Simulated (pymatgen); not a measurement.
# X-ray powder lines of LiVSi₂O₆

LiVSi₂O₆, monoclinic, space group C2/c (No. 15), with a = 9.630 Å, b = 8.585 Å, c = 5.308 Å and β = 109.7°. What is shown is a simulation from the crystal structure: X-rays of 0.7293 Å, from 2° to 20°, kinematic theory, B factors of 1.4 to 2.2 Å². Lines under 1 % of the strongest are left out.

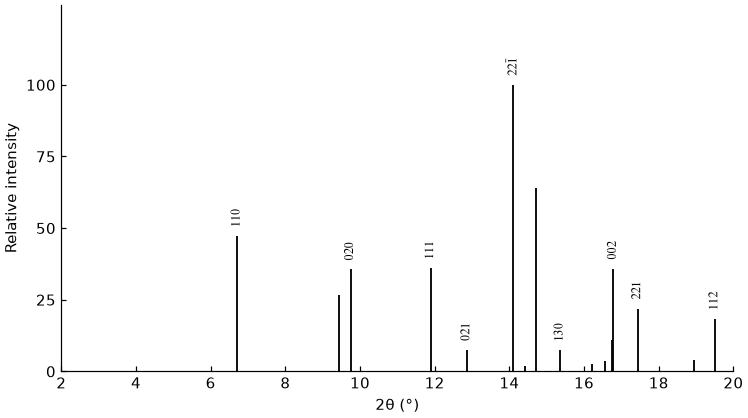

The strongest line is (221̄) at 2θ = 14.10°, which by Bragg's law belongs to a spacing of 2.972 Å. The next strongest, (310) at 14.70°, reaches 64 % of it. h + k is even for every line, because the cell is C-centred. Towards low angles the pattern ends with (110) at 6.71°, from planes 6.233 Å apart.

The nine strongest lines:

| 2θ (°) | d (Å) | hkl | planes | relative intensity |
| --- | --- | --- | --- | --- |
| 6.71 | 6.233 | 110 | 4 | 47 |
| 9.44 | 4.433 | 111̄ | 4 | 27 |
| 9.75 | 4.293 | 020 | 2 | 36 |
| 11.89 | 3.520 | 111 | 4 | 36 |
| 14.10 | 2.972 | 221̄ | 4 | 100 |
| 14.70 | 2.850 | 310 | 4 | 64 |
| 16.79 | 2.498 | 002 | 2 | 36 |
| 17.44 | 2.406 | 221 | 4 | 22 |
| 19.50 | 2.153 | 112 | 4 | 18 |

Cost of the run (pymatgen, X-ray powder pattern, LiVSi2O6): 1.3 s of wall time on 1 thread of Arm Neoverse V2, shared host.
